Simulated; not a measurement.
# B_Si (0) in a 72-atom cell of SiO2 (P3_121), part 2 of 2

Wanted: the geometry of B_Si at charge 0 in SiO2 (P3_121), and the states that it brings. We take a cell of 72 host atoms with 1 Si taken out and 1 B put in.

Plane-wave PAW DFT, r2SCAN; relaxation and single points of a defect supercell.

So far: Set-up; Relaxing the atoms, r2SCAN.

**2. Relaxing the atoms, r2SCAN (continued)**

Level of this step: plane-wave PAW DFT, r2SCAN; relaxation of all atoms of a defect supercell; PAW set soft_1.

Step by step:

```
step  energy less that of the first step (eV)  largest force component (eV/Å)
   1                                   0.0000                          3.6240
   2                                  -2.5836                          2.3698
   3                                  -3.8881                          0.7409
   4                                  -3.9660                          1.0151
   5                                  -4.0825                          0.2299
   6                                  -4.0784                          0.3741
   7                                  -4.0925                          0.1568
   8                                  -4.0934                          0.0982
   9                                  -4.0956                          0.0303
  10                                  -4.0958                          0.0134
```

Relaxation step 6 was tried and not accepted.

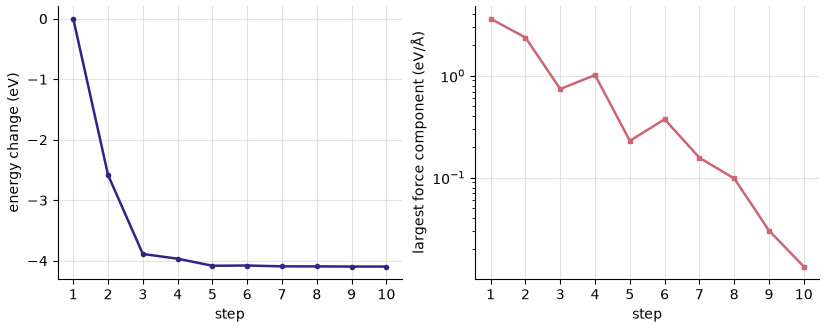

Energy and largest force along the relaxation.

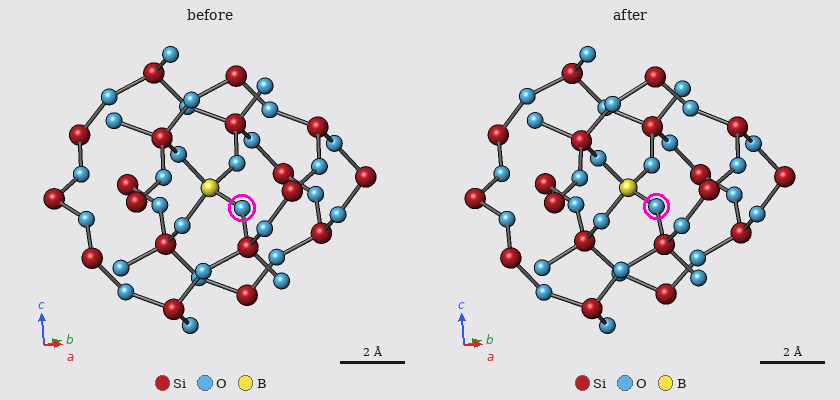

Before and after: the atoms that start within 5 Å of the centre. O9, which moves most, is ringed if it is among them.

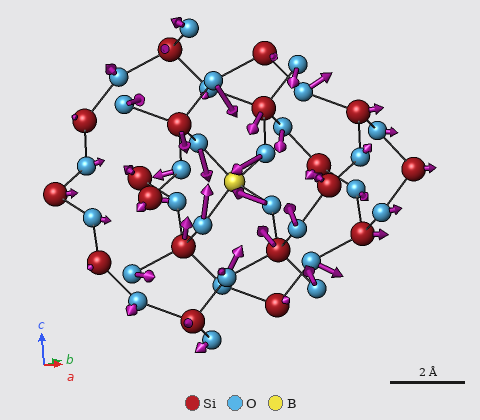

Displacements in the relaxation from the typed sites near the centre, exaggerated, the mean shift taken out; the longest in the cell stands for 0.18 Å.

The atoms that moved most (Å, from the sites as typed, ahead of the random displacement, the mean shift of all atoms taken out):

```
atom      dx      dy      dz  length
  O9  -0.164  -0.044   0.049   0.177
 O14   0.044  -0.163  -0.048   0.175
  O6   0.101   0.022   0.128   0.164
 O17  -0.029   0.097  -0.127   0.162
  O4   0.064  -0.009   0.133   0.148
 O16  -0.038   0.053  -0.129   0.144
 O40  -0.116   0.042   0.074   0.144
Si38  -0.126   0.014   0.068   0.143
```

The largest force component ends at 0.0134 eV/Å, within the tolerance of 0.02 eV/Å. The energy fell by 4.10 eV, counted from the randomly displaced start.

Neighbours of B10 at the end:

```
atom  distance (Å)
 O14         1.442
  O9         1.443
 O16         1.482
  O4         1.483
Si30         2.922
Si38         2.925
Si12         2.966
 Si2         2.968
```

**3. Levels and charges at this geometry**

Defect states can disperse in a cell of this size, so the energy is taken again at a 2×2×2 shifted mesh, on the relaxed structure. This run also reports how far each state near the gap is spread, and the spin density at the nuclei.

The sampling is now a 2×2×2 shifted mesh.

The input, q0_M1.point/input.yaml:

```yaml
crystal:
  checkpoint: "../q0_M1.relax.run"
  host: checkpoint
basis:
  ecutwfc: 500
  xc_grid: 2
hamiltonian:
  xc: r2scan
  pseudopotentials: { kind: paw, paw: { folder: soft_1 } }
kpoints:
  mp_grid: { grid: [2, 2, 2], shift: [0.5, 0.5, 0.5] }
magnetization:
  spin_polarized: true
  initial_magnetization: 1
  spin_locking: { lock_magnetization: hard }
scf:
  occupations: { method: fermi_dirac, width: 0.01 }
  max_iter: 80
output:
  forces: true
  eigenvalues: true
  charged_corrections:
    epsilon: [2.49, 2.49, 2.52]
    static_epsilon: [4.64, 4.64, 4.86]
    defect_position: [0.265514, 0.265514, 0.5]
  eigenstates: { localisation: true }
  populations: true
  efg: {}
checkpoint:
  read: "../q0_M1.relax.run"
  write: "../q0_M1.point.run"
  compress: false
  write_wavefunctions: false
  write_every: 100000
```

Launch:

```sh
$ dft run input.yaml --threads 8 --pin off --max-ram 22609MiB --backend cpu --events-out ev --progress --plain --runs-dir out
```

Numbers of over 12 decimals in the logs are rounded to 6 here.

The log of the run:

```text
[...]
crystal.checkpoint: the structure is that of <dir>, a `relax` run, at its step 10: its result, under r2scan at a charge of 0 e; 72 atoms read, 0 with a starting moment; crystal.structure_sha256 for this input is
[...]
Crystal: 72 atoms, lattice volume = 908.797 Å³
Basis set: ecut = 500 eV, 23025 PW (Γ), exchange–correlation on 144×144×160 points (8 copies of the dense FFT grid, shifted against one another)
Bands: 264, of which v1, the nominal top of the filled ones, is band 192 counted from 1 (191 counted from 0)
Symmetry: 1 space group operations
[...]
k-points: 4 of 8 (time reversal used)
[...]
Stability of the state it starts from, as read at its close in the collinear treatment: not read, because the mixer in use, unlike msr1, does not test its closes by its own steps (another_mixer); its run was given moments
Starting moments: Σ|m| = 1 μB on 72 of 72 sites; this step starts from the density that it was given
[...]
SCF iter   8: F=-42235.148264 eV  HF=-42235.148264 eV  |F-HF|=1.11e-9  |Δ(HF+E_count)|=   5.30e-9  Δρ=1.51e-6 (↑1.36e-6 ↓1.51e-6)  dr2=5.43e-8  dr2_τ=6.85e-10  dr2_m=7.51e-10  M=1.000 μB ∫|m|=1.155 μB  ethr=2.61e-11  ⟨swp⟩=8.0  Hψ=8068  notcnv=0
SCF 1 converged in 8 iterations: F = -42235.148264 eV  dr2 = 5.43e-8
[...]
this state was not tested for a lower state beside it, because the mixer in use, unlike msr1, does not test its closes by its own steps (another_mixer; see scf.mixing.algorithm and scf.lower_state_search)
SCF converged after 8 iterations
Magnetization: 1.0000 μB (192.0000 up, 191.0000 down)
Absolute magnetization: 1.1550 μB (∫|ρ↑−ρ↓|, with the PAW one-centre terms)
[...]
Per-site moments (μB) at R_I (Å): [(-2.919532136834767e-5, 0.664118), (-0.00178265, 0.664137), (-3.016920815834392e-5, 0.664663), [... 69 left out ...]
Free energy (F): -42235.148264 eV
[...]
Internal energy: -42235.148264 eV  (E = F + TS)
E sigma→0 (E₀):  -42235.148264 eV
Entropy (-TS):   -0.000000 eV (-0.000 meV/atom)
Fermi energy:    2.305296 (↑ 5.474492, ↓ 2.305295) eV
[...]
--- Forces (eV/Å), atoms counted from 1 ---
  atom   1  Si     0.00020271    -0.00212935     0.00408779
  atom   2  Si     0.00476443     0.00751315     0.00447103
  [... 1 atom left out ...]
  atom   4  O     -0.00236651    -0.00309015     0.01070187
  [... 4 atoms left out ...]
  atom   9  O      0.00642652    -0.00357891    -0.01599014
  atom  10  B      0.00530070    -0.00562796    -0.00860991
  [... 1 atom left out ...]
  atom  12  Si     0.00119741    -0.00155501     0.00214035
  [... 1 atom left out ...]
  atom  14  O     -0.00356122     0.00115093    -0.00247674
  atom  15  O     -0.00222057     0.00771610    -0.00062874
  atom  16  O     -0.00931142    -0.00160906    -0.01546996
  [... 13 atoms left out ...]
  atom  30  Si    -0.00085613     0.00006842     0.00870083
  [... 7 atoms left out ...]
  atom  38  Si    -0.01168201     0.00026396     0.00709235
  [... 34 atoms left out ...]
  max |Σ_I F_I| component: 7.26e-4 eV/Å
--- PAW observables at the nuclei: V_zz in 10²¹ V/m², potentials from the cell's mean, atoms counted from 1 ---
  [... 2 lines on atoms farther from the defect left out ...]
  atom   2  Si V_zz =    +1.078160   η = 0.3280   by run symmetry: allowed
            electrostatic potential = -1353.680619 V   contact ρ = 12845.080215 e/Å³   contact ρ_s (e/Å³): all electrons -0.141551, valence -0.137121
  [... 2 lines on atoms farther from the defect left out ...]
  atom   4  O  V_zz =   -10.420817   η = 0.2605   by run symmetry: allowed
[...]
atom   9  O  V_zz =    +9.537884   η = 0.5941   by run symmetry: allowed
[...]
atom  10  B  V_zz =    -0.462909   η = 0.4128   by run symmetry: allowed
[...]
atom  12  Si V_zz =    +1.074361   η = 0.3343   by run symmetry: allowed
[...]
atom  14  O  V_zz =    +9.573521   η = 0.5685   by run symmetry: allowed
[...]
atom  15  O  V_zz =    +9.102359   η = 0.2339   by run symmetry: allowed
[...]
atom  16  O  V_zz =   -10.385919   η = 0.2713   by run symmetry: allowed
[...]
atom  30  Si V_zz =    +1.103113   η = 0.8348   by run symmetry: allowed
[...]
atom  38  Si V_zz =    +1.098625   η = 0.7982   by run symmetry: allowed
[...]
--- Band table (eV; the first three rows and the last of 8) ---
[...]
[... further k-points left out ...]
--- Löwdin populations: 72 sites ---
  site symbol       q [e]    m [muB]
     0     Si      2.1982    -0.0002
     1     Si      2.2015    -0.0126
  [... 1 atom left out ...]
     3      O      6.5156     0.3272
  [... 4 atoms left out ...]
     8      O      6.5980     0.1234
     9      B      2.3094    -0.0330
  [... 1 atom left out ...]
    11     Si      2.2015    -0.0125
  [... 1 atom left out ...]
    13      O      6.5995     0.1191
    14      O      6.7910     0.0020
    15      O      6.5165     0.3247
  [... 13 atoms left out ...]
    29     Si      2.2066    -0.0053
  [... 7 atoms left out ...]
    37     Si      2.2066    -0.0055
  [... 34 atoms left out ...]
  spilling = 0.013388 (of n_electrons = 383.000000)
```

Wall time 2.9 min (8 threads of Arm Neoverse V2, shared host); peak memory 10 GiB; 18 min of CPU time.

Under r2SCAN at a 2×2×2 shifted mesh the largest force component on this structure is 0.02 eV/Å.

From eigenstates.tsv, first k-point; energies on the run's zero. The participation number counts the atoms that a state is spread over, of 72; bands count from 0.

```
spin  band  energy (eV)  occupation  participation  largest share on  share
down   185        1.744        1.00           40.0               O58   0.06
down   186        1.794        1.00           30.2               O68   0.06
down   187        1.828        1.00           38.2               O27   0.05
down   188        1.867        1.00           37.4               O15   0.06
down   189        2.111        1.00            7.7               O14   0.26
down   190        2.141        1.00            7.2                O9   0.27
down   191        2.460        0.00            5.4                O4   0.28
down   192        9.347        0.00           65.7               O36   0.02
down   193       10.010        0.00           54.9               O49   0.03
down   194       10.103        0.00           52.2               O13   0.04
down   195       10.284        0.00           59.8               O67   0.03
  up   186        1.746        1.00           36.7               O25   0.06
  up   187        1.774        1.00           31.4               O68   0.07
  up   188        1.837        1.00           28.0               O71   0.07
  up   189        1.854        1.00           33.0               O27   0.06
  up   190        1.887        1.00           22.1               O14   0.12
  up   191        2.014        1.00            9.6                O9   0.21
  up   192        9.337        0.00           65.9               O36   0.02
  up   193       10.002        0.00           55.0               O49   0.03
  up   194       10.090        0.00           52.5               O13   0.04
  up   195       10.273        0.00           60.1               O67   0.03
  up   196       10.742        0.00           56.1               O34   0.03
```

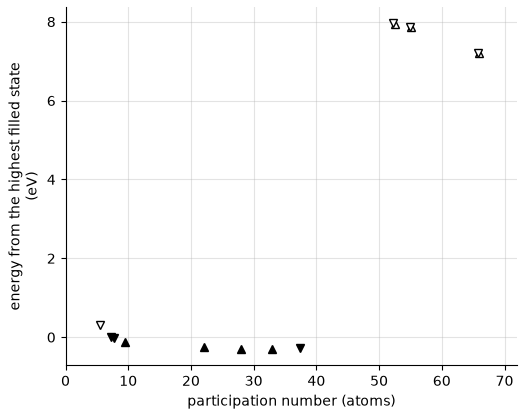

States next to the filling edge at the first k-point: energy against spread. Filled marks are occupied, open marks empty; triangles up and down are the spins.

Under r2SCAN at the first k-point of a 2×2×2 shifted mesh, the highest filled state is spin down, spread over 7 of 72 atoms, and the lowest empty one, 0.32 eV above it, is spin down, spread over 5 of 72 atoms.

Löwdin populations of the atoms near the centre, and their excess over far atoms of the same element, which can also hold differences between inequivalent host sites (the log counts sites from 0):

```
atom  distance from the centre (Å)  electrons  excess
 B10                          0.01      2.309       -
 O14                          1.44      6.600  -0.192
  O9                          1.44      6.598  -0.194
 O16                          1.48      6.516  -0.275
  O4                          1.49      6.516  -0.276
Si30                          2.92      2.207   0.008
Si38                          2.93      2.207   0.008
Si12                          2.96      2.201   0.003
```

The largest moments in the atoms' spheres: O4 0.23, O16 0.22, O9 0.08, O14 0.08, O6 0.03, O17 0.03 μB.

Isotropic hyperfine couplings from the contact spin densities (Fermi contact term with core polarisation, no dipolar part), the largest:

```
atom  isotope  distance from the centre (Å)  contact spin density (e/Å³)  A (MHz)
  O4      17O                          1.49                        0.324    -29.1
 O16      17O                          1.48                        0.322    -28.9
 B10      11B                          0.01                      -0.0890    -18.9
 Si2     29Si                          2.97                       -0.142     18.6
Si12     29Si                          2.96                       -0.141     18.5
  O9      17O                          1.44                       0.0844     -7.6
 O14      17O                          1.44                       0.0794     -7.1
Si38     29Si                          2.93                      -0.0516      6.8
Si30     29Si                          2.92                      -0.0503      6.6
Si21     29Si                          4.37                      -0.0138      1.8
```

From the caveats of place-levels on the r2SCAN run of this state at a 2×2×2 shifted mesh, each cut to its opening words:

- charge 0 (1 μB): its displacements don't fall off away from the defect: farther atoms stand 0.08 Å off the host's places
- charge 0 (1 μB): flagged: stability check not made

**4. What came out**

| Property | Result |
| --- | --- |
| charge | 0 |
| total moment | 1.00 μB, locked in the input |
| energy gained in the first finished relaxation of this state as set up | 4.10 eV, from the randomly displaced start |
| largest displacement from the ideal sites | 0.18 Å |
| neighbours of B10 | O 1.44, O 1.44, O 1.48, O 1.48, Si 2.92, Si 2.92, Si 2.97, Si 2.97 Å |
| move of B10 off its site | 0.01 Å |
| highest filled state at the first k-point | spin down, spread over 7 of 72 atoms |
| lowest empty state at the first k-point | 0.32 eV above it, spin down, spread over 5 of 72 atoms |
| largest moment in an atom's sphere | 0.23 μB on O4; 1 other comes within a tenth of that |
| largest contact hyperfine coupling | -29 MHz (17O, O4) |

At charge 0 the cell relaxes by 4.10 eV from its start (a figure that depends in part on that start) in its first finished relaxation; after the last one (r2SCAN) atoms stand up to 0.18 Å from the ideal sites; at the first k-point the highest filled state is spread over 7 of 72 atoms and the lowest empty one lies 0.32 eV above it. place-levels (r2SCAN) holds charge 0 at 1 μB, and puts (+1/0) at 0.00 eV (with band filling) and (0/−1) at 1.13 eV above the valence top, with a gap of 6.60 eV. The energy fell by 4.096 eV from the randomly displaced start; against the sites as typed, O9 ends farthest off, by 0.18 Å, once the mean shift is taken out. What this leaves open: r2SCAN makes the gap too small and tends to spread out bound carriers.

[Logs are printed without paths, hosts, clocks, repeated set-up lines and the standing remarks that a program may print on its own settings, such as how far it seeks lower states.]

[Hosts, paths, dates, database ids (printed as entryN), source tags and the programs' standing remarks are cut or masked in the printed files.]

[A defect's name tells the site on which it was built; relaxed atoms can leave that site.]

[For some hosts the program warned that the k-mesh of the response run may be too coarse for force constants and the static dielectric constant; such warnings are not shown here.]
